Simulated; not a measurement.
# Molecular dynamics of amorphous Hg30Se17S13 (60 atoms)

Aim: follow amorphous Hg30Se17S13 (60 atoms) for a short time with forces from DFT, then look at structure and electrons in the last frame.

Program: an electronic-structure code. Level of theory: Kohn-Sham DFT, PBE, PAW (set soft_2, large core), plane waves. Results are calculated unless marked as measured.

### Step 1. Set-up

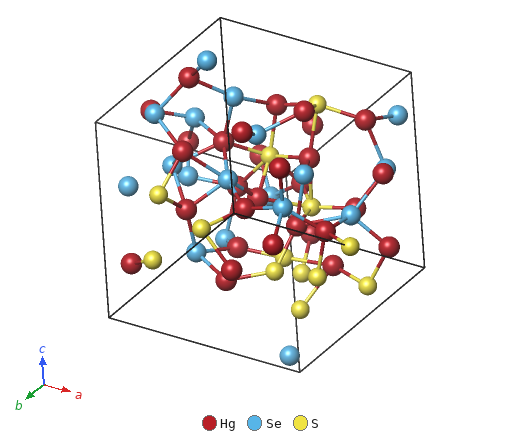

Start, viewed from a free direction; mercury red, selenium blue, sulfur yellow. Bonds to atoms that aren't drawn are left out. Some periodic images of atoms are drawn too.

The cell holds 60 atoms: 30 Hg, 17 Se and 13 S. Cell: a = 11.949 Å, b = 11.949 Å, c = 11.949 Å, α = 90.0°, β = 90.0°, γ = 90.0°. 60 atoms (30 Hg, 17 Se, 13 S) placed at random at 7.57 g/cm³, melted at 2500 K for 10 ps at fixed volume with the Stillinger-Weber II-VI potential (Zhou et al., Phys. Rev. B 88, 085309 (2013)). Quenched from 2500 K to 300 K at 200 K/ps and fixed volume, held 5 ps.

Limits known from the start: The quench rate of 200 K/ps far exceeds what a furnace or splat quench reaches, so expect more defects and frozen-in strain than in a real sample. The starting topology of bonds comes from the classical model, and needn't be the one that DFT or experiment would give. Only the Γ point is sampled, in a cell whose shortest periodic width is 12 Å. Spin–orbit coupling is left out, which matters for the levels of the heavy elements.

### Step 2. Single point at the start

A single point comes first, to see the forces before anything moves.

Input file input.yaml:

```yaml
crystal:
  lattice:
    - [11.9488, 0.0, 0.0]
    - [0.0, 11.9488, 0.0]
    - [0.0, 0.0, 11.9488]
  atoms:
    - { symbol: Hg, position: [0.35365, 0.54085, 0.75434] }
    - { symbol: Hg, position: [0.86948, 0.50681, 0.24636] }
    - { symbol: Hg, position: [0.05434, 0.87798, 0.22699] }
    - { symbol: Hg, position: [0.22156, 0.6706, 0.43929] }
    - { symbol: Hg, position: [0.32148, 0.37188, 0.31264] }
    - { symbol: Hg, position: [0.81459, 0.51102, 0.95207] }
    - { symbol: Hg, position: [0.46301, 0.07043, 0.68824] }
    - { symbol: Hg, position: [0.7914, 0.07567, 0.73795] }
    - { symbol: Hg, position: [0.43249, 0.91926, 0.97816] }
    - { symbol: Hg, position: [0.05245, 0.34261, 0.89116] }
    - { symbol: Hg, position: [0.5981, 0.16486, 0.16196] }
    - { symbol: Hg, position: [0.31329, 0.1632, 0.01304] }
    - { symbol: Hg, position: [0.26625, 0.00582, 0.30773] }
    - { symbol: Hg, position: [0.52509, 0.55401, 0.52048] }
    - { symbol: Hg, position: [0.77155, 0.8623, 0.97295] }
    - { symbol: Hg, position: [0.94232, 0.17582, 0.18415] }
    - { symbol: Hg, position: [0.09515, 0.70741, 0.93022] }
    - { symbol: Hg, position: [0.5699, 0.76493, 0.70482] }
    - { symbol: Hg, position: [0.57604, 0.80469, 0.41582] }
    - { symbol: Hg, position: [0.98614, 0.82029, 0.6102] }
    - { symbol: Hg, position: [0.62951, 0.4217, 0.33667] }
    - { symbol: Hg, position: [0.07931, 0.4666, 0.5876] }
    - { symbol: Hg, position: [0.30167, 0.47307, 0.0456] }
    - { symbol: Hg, position: [0.65296, 0.32362, 0.6369] }
    - { symbol: Hg, position: [0.80325, 0.60575, 0.70295] }
    - { symbol: Hg, position: [0.83035, 0.02471, 0.44727] }
    - { symbol: Hg, position: [0.51963, 0.35406, 0.8886] }
    - { symbol: Hg, position: [0.15276, 0.1118, 0.51636] }
    - { symbol: Hg, position: [0.42786, 0.69854, 0.14995] }
    - { symbol: Hg, position: [0.8858, 0.33, 0.44907] }
    - { symbol: Se, position: [0.00215, 0.126, 0.84796] }
    - { symbol: Se, position: [0.79124, 0.83417, 0.75275] }
    - { symbol: Se, position: [0.76663, 0.19911, 0.31007] }
    - { symbol: Se, position: [0.31735, 0.47663, 0.51555] }
    - { symbol: Se, position: [0.13603, 0.97711, 0.69827] }
    - { symbol: Se, position: [0.30839, 0.68245, 0.94008] }
    - { symbol: Se, position: [0.63345, 0.97434, 0.56622] }
    - { symbol: Se, position: [0.00582, 0.55553, 0.80667] }
    - { symbol: Se, position: [0.27976, 0.33716, 0.8544] }
    - { symbol: Se, position: [0.36382, 0.81907, 0.34004] }
    - { symbol: Se, position: [0.18608, 0.70345, 0.67144] }
    - { symbol: Se, position: [0.31144, 0.22953, 0.6109] }
    - { symbol: Se, position: [0.94594, 0.16513, 0.5796] }
    - { symbol: Se, position: [0.94204, 0.98469, 0.06121] }
    - { symbol: Se, position: [0.54153, 0.21658, 0.46493] }
    - { symbol: Se, position: [0.3888, 0.87653, 0.76664] }
    - { symbol: Se, position: [0.39075, 0.17919, 0.23414] }
    - { symbol: S, position: [0.60414, 0.16671, 0.81423] }
    - { symbol: S, position: [0.5821, 0.52112, 0.73431] }
    - { symbol: S, position: [0.74208, 0.69254, 0.3508] }
    - { symbol: S, position: [0.77148, 0.49961, 0.51416] }
    - { symbol: S, position: [0.66471, 0.3414, 0.04142] }
    - { symbol: S, position: [0.58799, 0.5529, 0.16252] }
    - { symbol: S, position: [0.93406, 0.83814, 0.40198] }
    - { symbol: S, position: [0.03353, 0.68497, 0.13602] }
    - { symbol: S, position: [0.79388, 0.67095, 0.08765] }
    - { symbol: S, position: [0.14476, 0.4581, 0.20655] }
    - { symbol: S, position: [0.94691, 0.3647, 0.08757] }
    - { symbol: S, position: [0.01531, 0.58137, 0.40865] }
    - { symbol: S, position: [0.61876, 0.01137, 0.00812] }
kpoints:
  mp_grid: { grid: [1, 1, 1] }
hamiltonian:
  xc: pbe
  pseudopotentials: { kind: paw, core: large }
scf:
  occupations: { method: gaussian, width: 0.025 }
output:
  forces: true
```

The run is started by

```bash
> dft run input.yaml --threads 4 --pin off --max-ram 8192MiB --backend cpu --events-out ev --progress --plain --runs-dir out
```

Numbers of over 12 decimals in the logs are rounded to 6 here.

What it wrote:

```text
Engine: dft, aarch64-unknown-linux-gnu
Pseudopotentials: kind: paw
Pseudopotential: Hg, paw, valence charge 12, recommended cutoff 420 eV (normal), Hg.paw#standard-large-core
Pseudopotential: Se, paw, valence charge 6, recommended cutoff 420 eV (normal), Se.paw#standard-large-core
Pseudopotential: S, paw, valence charge 6, recommended cutoff 420 eV (normal), S.paw
[... 5 lines on functional and potentials left out ...]
Crystal: 60 atoms, lattice volume = 1705.976 Å³
Basis set: ecut = 420 eV, 33371 PW (Γ), exchange–correlation on 160×160×160 points (8 copies of the dense FFT grid, shifted against one another)
Bands: 330, of which v1, the nominal top of the filled ones, is band 270 counted from 1 (269 counted from 0)
Symmetry: 1 space group operations
Space group: P1 (ITA 1), of the structure as read, at distance tolerance 1.2e-4 Å
k-points: 1
[... 7 lines on functional and potentials left out ...]
Initial density: superposition of atomic densities (chi_scale 0.1, normalization cell, long waves kept (reshape's long-wave potential 0.26 eV rms))
Initial wavefunctions: pseudopotential atomic-orbital guess
Functional: x = pbe(κ = 0.804, μ = 0.219515), c = pbe(β = 0.066725)
SCF iter   1: F=—  HF=-385810.876555 eV  |F-HF|=—  |Δ(HF+E_count)|=         —  Δρ=2.04e-2  dr2=1.57e1  ethr=3.10e-3  ⟨swp⟩=8.0  Hψ=1585  notcnv=0  defer=24
preconditioner: auto → Resta (q_TF=auto, 2.252 Å⁻¹)  ε∞=6.9  [insulator: Δε(μ)=0.102 eV  Ē_g=8.572 eV  σ=0.025 eV  W_gap=1.00  n_scr=340 (ndim 8)  ℏωp=20.9 eV  f_vac=0.065  D(μ)=1.42/eV (n_scr^D=0)  ε∞_Penn≈6.9]
SCF iter   2: F=—  HF=-385809.023578 eV  |F-HF|=—  |Δ(HF+E_count)|=    1.85e0  Δρ=1.44e-2  dr2=8.08e0  ethr=2.91e-3  ⟨swp⟩=2.0  Hψ=387  notcnv=0  defer=51
preconditioner: auto → LDOS  [insulator: Δε(μ)=0.078 eV  Ē_g=8.624 eV  σ=0.025 eV  W_gap=0.97  n_scr=340 (ndim 8)  ℏωp=20.9 eV  f_vac=0.065  D(μ)=8.02/eV (n_scr^D=26)  ε∞_Penn≈6.9  β→1.0]
SCF iter   3: F=—  HF=-385808.443535 eV  |F-HF|=—  |Δ(HF+E_count)|=   5.80e-1  Δρ=5.15e-3  dr2=1.09e0  ethr=1.50e-3  ⟨swp⟩=3.0  Hψ=359  notcnv=0  defer=37
automatic band count: iteration 3 solves 313 bands in place of 330: the levels show a gap, and the empty bands left out lie too high to hold charge; the band table lists the bands solved (type scf.n_extra_bands for more)
SCF iter   4: F=—  HF=-385808.372576 eV  |F-HF|=—  |Δ(HF+E_count)|=   7.10e-2  Δρ=2.01e-3  dr2=2.11e-1  ethr=2.02e-4  ⟨swp⟩=3.0  Hψ=380  notcnv=0  defer=37
SCF iter   5: F=—  HF=-385808.363197 eV  |F-HF|=—  |Δ(HF+E_count)|=   9.38e-3  Δρ=5.55e-4  dr2=1.16e-2  ethr=3.91e-5  ⟨swp⟩=2.0  Hψ=398  notcnv=0  defer=37
SCF iter   6: F=—  HF=-385808.363152 eV  |F-HF|=—  |Δ(HF+E_count)|=   4.48e-5  Δρ=2.52e-4  dr2=2.48e-3  ethr=2.15e-6  ⟨swp⟩=2.0  Hψ=518  notcnv=0  defer=37
SCF iter   7: F=—  HF=-385808.363400 eV  |F-HF|=—  |Δ(HF+E_count)|=   2.47e-4  Δρ=1.08e-4  dr2=6.26e-4  ethr=4.60e-7  ⟨swp⟩=2.0  Hψ=538  notcnv=0  defer=37
SCF iter   8: F=—  HF=-385808.363361 eV  |F-HF|=—  |Δ(HF+E_count)|=   3.89e-5  Δρ=4.28e-5  dr2=9.76e-5  ethr=1.16e-7  ⟨swp⟩=3.0  Hψ=630  notcnv=0  defer=37
SCF iter   9: F=—  HF=-385808.363465 eV  |F-HF|=—  |Δ(HF+E_count)|=   1.05e-4  Δρ=2.35e-5  dr2=2.52e-5  ethr=1.81e-8  ⟨swp⟩=2.0  Hψ=504  notcnv=0  defer=37
SCF iter  10: F=—  HF=-385808.363463 eV  |F-HF|=—  |Δ(HF+E_count)|=   2.06e-6  Δρ=1.39e-5  dr2=1.03e-5  ethr=4.66e-9  ⟨swp⟩=2.0  Hψ=505  notcnv=0  defer=37
SCF iter  11: F=—  HF=-385808.363463 eV  |F-HF|=—  |Δ(HF+E_count)|=   6.64e-7  Δρ=7.50e-6  dr2=2.71e-6  ethr=1.90e-9  ⟨swp⟩=2.0  Hψ=505  notcnv=0  defer=37
SCF iter  12: F=—  HF=-385808.363463 eV  |F-HF|=—  |Δ(HF+E_count)|=   2.01e-7  Δρ=4.23e-6  dr2=8.54e-7  ethr=5.02e-10  ⟨swp⟩=3.0  Hψ=604  notcnv=0  defer=37
SCF iter  13: F=—  HF=-385808.363462 eV  |F-HF|=—  |Δ(HF+E_count)|=   9.91e-8  Δρ=1.95e-6  dr2=1.51e-7  ethr=1.58e-10  ⟨swp⟩=2.0  Hψ=503  notcnv=0  defer=37
SCF iter  14: F=-385808.363462 eV  HF=-385808.363462 eV  |F-HF|=2.56e-8  |Δ(HF+E_count)|=   9.31e-9  Δρ=9.09e-7  dr2=3.38e-8  ethr=1.85e-11  ⟨swp⟩=4.0  Hψ=1086  notcnv=0
SCF 1 converged in 14 iterations: F = -385808.363462 eV  dr2 = 3.38e-8
  greatest PAW one-centre occupation: 0.942 electrons in one spin orbital (limit 2), on the Hg atom at site 3 (counted from 0), in its partial waves of l = 2
SCF converged after 14 iterations
Free energy (F): -385808.363462 eV
Harris-Foulkes:  -385808.363462 eV  (|F-HF|=2.56e-8)
Internal energy: -385808.350868 eV  (E = F + TS)
E sigma→0 (E₀):  -385808.357165 eV
Entropy (-TS):   -0.012594 eV (-0.210 meV/atom)
Fermi energy:    6.114983 eV
--- Per-component energies (eV) ---
  E_band       = 101.311465
  E_kinetic    = 13582.979636
  E_local      = -32826.625130  (includes V_loc(G=0)·N_el)
  E_nonlocal   = 8174.613747
  E_hartree    = 11551.837337
  E_xc         = -13272.028948
  E_vxc        = -6776.207477  (∫ρ·V_xc dr)
  E_paw        = -340598.699240  (= ΣΔE_a)
  E_vpaw       = -5157.115939  (= ΣTr[D̂ρ^β])
  E_aug_tail   = -0.008969  (compensation charges beyond the density's cutoff)
  E_ewald      = -32420.419302
  E_smearing   = -0.012594  (= −TS)
  E_closure    = 0.000000  (closes the sum)
  Σ components = -385808.363462   (vs F -385808.363462, Δ=0.00e0)
--- Forces (eV/Å), atoms counted from 1 ---
  atom   1  Hg    -0.39977758     0.06983379    -0.10198841
  atom   2  Hg     0.39562695     0.21359957     0.14215781
  atom   3  Hg     0.10991815     0.18271341     0.01858377
  atom   4  Hg    -0.39649579     0.04909901    -0.14395599
  atom   5  Hg    -0.60798457     0.31906013    -0.04729337
  atom   6  Hg     0.11149931    -0.35042872    -0.06029535
  atom   7  Hg    -0.68239600     0.25445758    -0.10724101
  atom   8  Hg     0.06825978     0.12380498     0.59128743
  atom   9  Hg     0.13247767     0.07576279     0.02817621
  atom  10  Hg    -0.36408382    -0.23384837    -0.05417932
  atom  11  Hg     0.38723335    -0.01507210    -0.43066887
  atom  12  Hg    -0.03066210    -0.31470223    -0.13850656
  atom  13  Hg    -1.23363534     0.73494447     0.26781698
  atom  14  Hg     0.30847629     0.38755686    -0.41780669
[...]
atom  59  S      0.33691890    -0.07882372    -0.19102861
  atom  60  S     -0.13470453    -0.20491420     0.37356119
  max |Σ_I F_I| component: 6.63e-6 eV/Å
```

Wall time 16 s (4 threads of Arm Neoverse V2, shared host); peak memory 1.8 GiB; 59 s of CPU time.

Reading the cycles: dr2 is the Hartree energy of the density residual (eV), the measure of convergence; HF is the Harris–Foulkes estimate of the energy, which meets the free energy F at convergence.

The program notes that potentials were chosen by core size.

Numbers from this run:

| Property | Result |
| --- | --- |
| free energy | -385808.3635 eV |
| free energy per atom | -6430.1394 eV/atom |
| SCF cycles | 14 |
| r.m.s. force component | 0.4263 eV/Å |
| longest force | 1.461 eV/Å |
| Fermi energy | 6.115 eV |

The r.m.s. force component of 0.43 eV/Å sets the starting point.

Neighbours are counted within 3.35 Å (Hg-Se), 3.15 Å (Hg-S).

Length of the force by element and coordination:

```
element  coordination  atoms  mean length of the force (eV/Å)  spread  least   most
     Hg           all     30                            0.550   0.280  0.155   1.46
     Hg             2      2                            0.903   0.558  0.345   1.46
     Hg             3     10                            0.564   0.274  0.155  0.917
     Hg             4     15                            0.485   0.202  0.190  0.947
     Hg             5      3                            0.588   0.131  0.418  0.736
      S           all     13                            0.677   0.329  0.316   1.45
      S             2      4                            0.756   0.423  0.322   1.45
      S             3      5                            0.595   0.275  0.340   1.08
      S             4      2                            0.645   0.329  0.316  0.974
      S             5      1                            0.866       0  0.866  0.866
      S             6      1                            0.648       0  0.648  0.648
     Se           all     17                            0.818   0.387  0.053   1.45
     Se             2      3                            0.866   0.157  0.735   1.09
     Se             3      3                            0.716   0.286  0.403   1.09
     Se             4      3                            0.733   0.539  0.053   1.37
     Se             5      8                            0.871   0.398  0.287   1.45
```

[end of part 1 of 3]

[Logs are printed without paths, hosts, clocks, repeated set-up lines and the standing remarks that a program may print on its own settings, such as how far it seeks lower states.]

[Hosts, paths, dates, database ids (printed as entryN), source tags and the programs' standing remarks are cut or masked in the printed files.]
